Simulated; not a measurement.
# Al₂O₃: anisotropic transport of holes

Al₂O₃ in the trigonal space group R3̄; a = 4.814 Å and c = 13.444 Å. The plot compares the c axis with directions perpendicular to it, at 300 K. The bands were computed in the unnamed code with PBEsol on 12 × 12 × 12 k-points. The curves assume rigid bands and one relaxation time τ for all carriers. The cell was relaxed with the same functional.

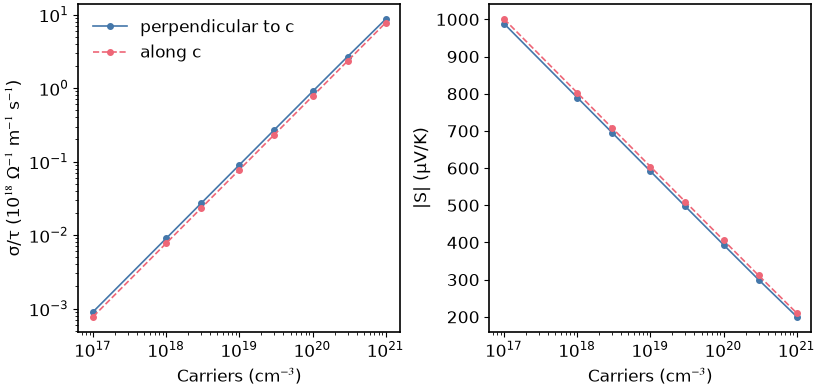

At 10²⁰ holes per cm³ σ/τ is 1.2 times as large perpendicular to c as along it, while |S| differs by 12 µV/K (394 perpendicular to c, 406 along it). The ratio is that of σ/τ; a relaxation time that depends on direction would change it. A crystal with so wide a gap can hardly be doped like this; the curves show what its bands alone would give. This is not the usual form of Al₂O₃, which has the space group R3̄c.

Measured cost of this study's runs, whether or not they are used above (unnamed code, PBEsol, Al2O3, 10 atoms, k-mesh 6×6×6, cutoff 600 eV), all on 8 threads of Arm Neoverse V1, shared host:

| run | dense mesh | runs | wall time |
| --- | --- | --- | --- |
| SCF | – | 1 | 1.8 s |
| cell relaxation | – | 2 | 5 to 9.4 s each |
| SCF, dense-mesh levels and bands, from a saved state | 12×12×12 | 1 | 11 s |
| SCF and states at listed k-points, from a saved state | – | 3 | 2.1 to 4.7 s each |

Each time is that of one step. Some steps read the files of earlier runs, which need not all be listed here.
